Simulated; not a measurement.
# H2ClO (doublet): one geometry, many settings at distance Cl1–H2 along a hydrogen transfer = 1.516 Å

Aim: run H2ClO (doublet) at one geometry under a spread of methods and options, and see what each costs and gives.

Program: an electronic-structure code, Gaussian basis. Level of theory: the settings change from run to run. These are calculated values, not measurements.

10 further runs of the same task are left out: 2 for a mislabelled method, 2 for a known fault of the program, 4 that didn't finish, 2 set aside as unsound or not needed.

**1. What is computed**

The geometry derives from fragments relaxed apart (PBE0/def2-TZVP) and kept rigid, so it is no stationary point. A hydrogen atom is moved between rigid fragments.

4 atoms, charge 0, spin multiplicity 2.

Atoms are counted from 1 here; the program's logs count them from 0.

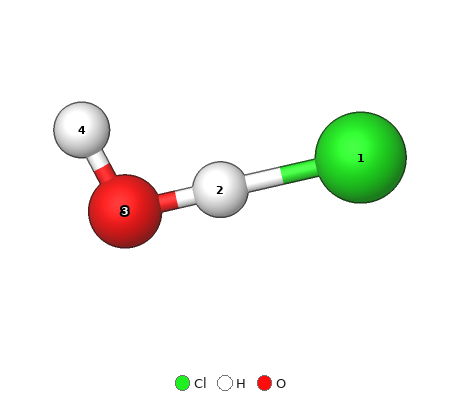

The geometry (chlorine green, hydrogen white, oxygen red); atoms are numbered from 1 in the order of the file.

**2. MP2 on ROHF/cc-pVDZ**

Input file in.yaml:

```yaml
crystal:
  periodic: [false, false, false]
  atoms:
    - {symbol: Cl, position_ang: [-0.843165, 0.017719, 0.000000]}
    - {symbol: H, position_ang: [0.672835, 0.017719, 0.000000]}
    - {symbol: O, position_ang: [1.702835, 0.017719, 0.000000]}
    - {symbol: H, position_ang: [1.954694, -0.922231, 0.000000]}
basis:
  gaussian: {orbitals: cc-pVDZ}
magnetization: {spin_polarized: false, initial_magnetization: 1}
correlation: {method: mp2, electrons: valence}
scf: {lower_state_search: off}
```

Command:

```sh
> dft run in.yaml --threads 1 --pin off --events-out ev --progress --plain --max-ram 2393MiB
```

The log of the run:

```text
Functional definition: HF
  name "HF"
  cite "Fock, Z. Phys. 61, 126 (1930) doi:10.1007/BF01340294"
  parent pbe
  exchange = exact_x
  correlation = 0
these checks for a lower state are left out or cut short: stability, starts, cluster_reference, orbital_swaps, neighbouring_geometries, increment
410 factors; integrals over basis functions are off by at most 1.5e-3 eV
mean field evaluation 1: about -14568.6631 eV, gradient 2.5e1 eV
mean field evaluation 2: about -14568.6797 eV, gradient 2.5e1 eV
mean field evaluation 4: about -14569.9905 eV, gradient 3.5e0 eV
mean field evaluation 8: about -14570.0801 eV, gradient 4.1e-1 eV
mean field evaluation 16: about -14570.0889 eV, gradient 5.8e-6 eV
mean field -14570.08894874 eV, -535.4408929052 hartree, gradient 5.8e-6 eV, S^2 0.750000; 0 other end points of the search recorded, 0 dependent functions left out
6 core orbitals not correlated: weight in the atoms' cores, before any rotation towards them, 1.000 or more for the frozen orbitals, at most 0.000 for the correlated occupied ones
reference -14570.08894874 eV, -535.4408929052 hartree; 8, 7 occupied and 28, 29 virtual orbitals, 410 factors
second order -9.14185796 eV of doubles, -0.12904051 eV of singles
Total energy: -14579.35984721 eV, -535.7815921398 hartree
Checks for a lower state left out: stability, starts, cluster_reference, orbital_swaps, neighbouring_geometries, increment
```

It took 0.21 s on 1 thread of Arm Neoverse V2, shared host.

**3. BCCD on UHF/def2-SVP**

Edit in.yaml of step 2 so:

```diff
@@ -8,5 +8,5 @@
 basis:
-  gaussian: {orbitals: cc-pVDZ}
-magnetization: {spin_polarized: false, initial_magnetization: 1}
-correlation: {method: mp2, electrons: valence}
-scf: {lower_state_search: off}
+  gaussian: {orbitals: def2-SVP}
+magnetization: {spin_polarized: true, initial_magnetization: 1}
+hamiltonian: {pseudopotentials: {relativity: scalar}}
+correlation: {method: bccd, electrons: outside_noble_gas}
```

Launched as before.

The log of the run (excerpt; [...] marks lines left out):

```text
Functional definition: HF
  name "HF"
  cite "Fock, Z. Phys. 61, 126 (1930) doi:10.1007/BF01340294"
  parent pbe
[...]
393 factors; integrals over basis functions are off by at most 1.5e-3 eV
[...]
mean field -14599.72046919 eV, -536.5298311967 hartree, gradient 2.9e-6 eV, S^2 0.778373; 14 other end points of the search recorded, 0 dependent functions left out
determinant -14599.72046919 eV, -536.5298311967 hartree, with singles and doubles -14609.29395827 eV, -536.8816504311 hartree
determinant -14599.32599073 eV, -536.5153343806 hartree, with singles and doubles -14608.84599894 eV, -536.8651882295 hartree
determinant -14599.27759558 eV, -536.5135558918 hartree, with singles and doubles -14608.73702746 eV, -536.8611836016 hartree
determinant -14598.94264663 eV, -536.5012467449 hartree, with singles and doubles -14607.82957276 eV, -536.8278352565 hartree
determinant -14599.72046919 eV, -536.5298311967 hartree, with singles and doubles -14609.29447400 eV, -536.8816693839 hartree
determinant -14599.32599073 eV, -536.5153343806 hartree, with singles and doubles -14608.86107605 eV, -536.8657423033 hartree
6 core orbitals not correlated: weight in the atoms' cores, before any rotation towards them, 1.000 or more for the frozen orbitals, at most 0.000 for the correlated occupied ones
reference -14599.72046919 eV, -536.5298311967 hartree; 8, 7 occupied and 28, 29 virtual orbitals, 393 factors
second order -8.87692381 eV of doubles, -0.00000000 eV of singles
cycle   1  -9.56035556 eV  change    1.4e-2 eV  update   5.1e-3
[...]
cycle  11  -9.56106270 eV  change   -1.1e-5 eV  update   1.5e-5
Total energy: -14609.28153189 eV, -536.8811937703 hartree
Relativity: scalar
```

Wall time 4.1 s (1 thread of Arm Neoverse V2, shared host).

From the report: ⟨S²⟩ of the determinant 0.778 (pure doublet: 0.75); correlation -9.5611 eV; largest double amplitude 0.04.

**4. CCSD/6-31++G****

Input file in.yaml:

```yaml
crystal:
  periodic: [false, false, false]
  atoms:
    - {symbol: Cl, position_ang: [-0.843165, 0.017719, 0.000000]}
    - {symbol: H, position_ang: [0.672835, 0.017719, 0.000000]}
    - {symbol: O, position_ang: [1.702835, 0.017719, 0.000000]}
    - {symbol: H, position_ang: [1.954694, -0.922231, 0.000000]}
basis:
  gaussian: {orbitals: "6-31++G**"}
magnetization: {spin_polarized: false, initial_magnetization: 1}
hamiltonian: {xc: {name: r2SCAN}, pseudopotentials: {relativity: scalar}}
correlation: {method: ccsd, electrons: outside_noble_gas}
output: {forces: true}
```

Launched as before.

The log of the run (excerpt; [...] marks lines left out):

```text
Functional definition: r2SCAN
  name "r2SCAN"
  cite "Furness, Kaplan, Ning, Perdew & Sun, J. Phys. Chem. Lett. 11, 8208 (2020) doi:10.1021/acs.jpclett.0c02405"
  cite "Furness, Kaplan, Ning, Perdew & Sun, J. Phys. Chem. Lett. 11, 9248 (2020) doi:10.1021/acs.jpclett.0c03077"
  parent r2scan
[...]
478 factors; integrals over basis functions are off by at most 1.4e-3 eV
[...]
mean field -14633.11512832 eV, -537.7570622842 hartree, gradient 2.3e-6 eV, S^2 0.750000; 14 other end points of the search recorded, 0 dependent functions left out
[...]
6 core orbitals not correlated: weight in the atoms' cores, before any rotation towards them, 1.000 or more for the frozen orbitals, at most 0.000 for the correlated occupied ones
reference -14604.33930859 eV, -536.6995704141 hartree; 8, 7 occupied and 40, 41 virtual orbitals, 478 factors
second order -9.39888353 eV of doubles, -0.38216045 eV of singles
cycle   1  -9.73896028 eV  change    4.6e-2 eV  update   7.3e-2
[...]
cycle  25  -10.07046345 eV  change    1.7e-9 eV  update   2.2e-8
[...]
the multipliers restart with 30 DIIS vectors
Total energy: -14614.40977205 eV, -537.0696531200 hartree
Relativity: scalar
Atom 0 at    -0.843165     0.017719     0.000000 Å, force    -2.317756    -0.093557    -0.000000 eV/Å
Atom 1 at     0.672835     0.017719     0.000000 Å, force     2.092467     0.184608     0.000000 eV/Å
Atom 2 at     1.702835     0.017719     0.000000 Å, force     0.341662    -0.334576    -0.000000 eV/Å
Atom 3 at     1.954694    -0.922231     0.000000 Å, force    -0.116373     0.243526     0.000000 eV/Å
Dipole moment:    -0.066545    -0.354885    -0.000000 e Å
```

Wall time 71 s (1 thread of Arm Neoverse V2, shared host); peak memory 0.25 GiB.

From the report: correlation -10.0705 eV; T1 0.028; largest double amplitude 0.05. The orbitals are Kohn-Sham ones, so correlation energy and T1 don't compare with those on Hartree-Fock orbitals.

**5. CISD/6-31++G****

Edit in.yaml of step 4 so:

```diff
@@ -10,4 +10,2 @@
 magnetization: {spin_polarized: false, initial_magnetization: 1}
-hamiltonian: {xc: {name: r2SCAN}, pseudopotentials: {relativity: scalar}}
-correlation: {method: ccsd, electrons: outside_noble_gas}
-output: {forces: true}
+correlation: {active_space: {ras: {orbitals: [13, 1, 40], electrons: 27, max_holes: 2, max_particles: 2}, fixed_orbitals: true}}
```

Same command.

The log of the run (excerpt; [...] marks lines left out):

```text
Functional definition: HF
  name "HF"
  cite "Fock, Z. Phys. 61, 126 (1930) doi:10.1007/BF01340294"
  parent pbe
[...]
478 factors; integrals over basis functions are off by at most 1.4e-3 eV
[...]
mean field -14569.46787463 eV, -535.4180688526 hartree, gradient 1.8e-6 eV, S^2 0.750000; 14 other end points of the search recorded, 0 dependent functions left out
reference -14569.46787463 eV, -535.4180688526 hartree; 14, 13 occupied and 40, 41 virtual orbitals, 478 factors
state -14578.67848792 eV, -535.7565526478 hartree
Total energy: -14578.67848792 eV, -535.7565526478 hartree
```

It took 83 s on 1 thread of Arm Neoverse V2, shared host; peak memory 0.42 GiB.

From the report: 369,541 determinants.

**6. All runs side by side**

Where basis and cores are those of an earlier UCCSDT(Q)/cc-pVDZ run (-14580.1961 eV), and the state is the same kind, the miss against it is given.

| level | correlated | functions | energy (eV) | from UCCSDT(Q) (meV) | time |
| --- | --- | --- | --- | --- | --- |
| MP2 on ROHF/cc-pVDZ | valence | 42 | -14579.3598 | 836.2 | 0.21 s |
| BCCD on UHF/def2-SVP (relativity set) | outside noble gas | 42 | -14609.2815 |  | 4.1 s |
| CCSD/6-31++G** (on r2SCAN orbitals, relativity set) | outside noble gas | 54 | -14614.4098 |  | 71 s |
| CISD/6-31++G** | all | 54 | -14578.6785 |  | 83 s |

**7. Results**

```
quantity                        value
    runs                            4
quickest  MP2 on ROHF/cc-pVDZ, 0.21 s
 slowest         CISD/6-31++G**, 83 s
```

What this shows: Total energies in different bases, with other cores or another treatment of relativity can't be set against each other. CISD/6-31++G** took 395 times as long as MP2 on ROHF/cc-pVDZ; the jobs differ in more than the method.
